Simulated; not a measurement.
# Relaxation around In on the Ge site in Ge₃N₄

In on the Ge site in Ge₃N₄, a crystal with space group P6₃/m: neutral, in a supercell of 56 atoms whose total spin moment was set to 1 μB. The atoms were relaxed with PBEsol.

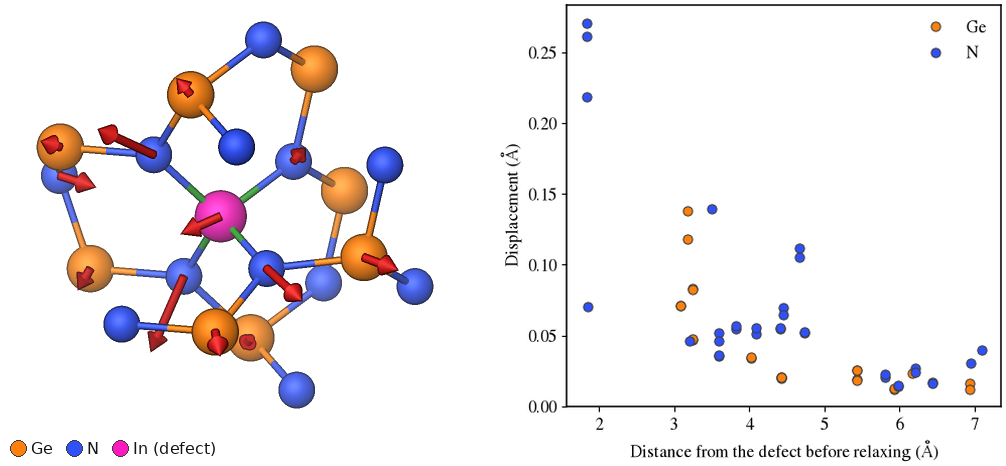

Left: the surroundings of the defect before relaxing, with arrows 6 times as long as the displacements. Right: how far each other atom moves.

The nearest neighbours of the In atom are four N. Their distance from it grows from 1.84 to 2.04 Å on average. In itself leaves the site's centre by 0.14 Å. The largest displacement of another atom is 0.27 Å; beyond 4.0 Å, half the shortest distance between a defect and its periodic image, no atom moves by more than 0.12 Å.

Cost of the run (relaxation of atoms, PBEsol, spin-polarised, InGe23N32, 56 atoms, k-mesh 1×1×1, cutoff 420 eV): 3.4 min of wall time on 4 threads of Arm Neoverse V2, shared host.
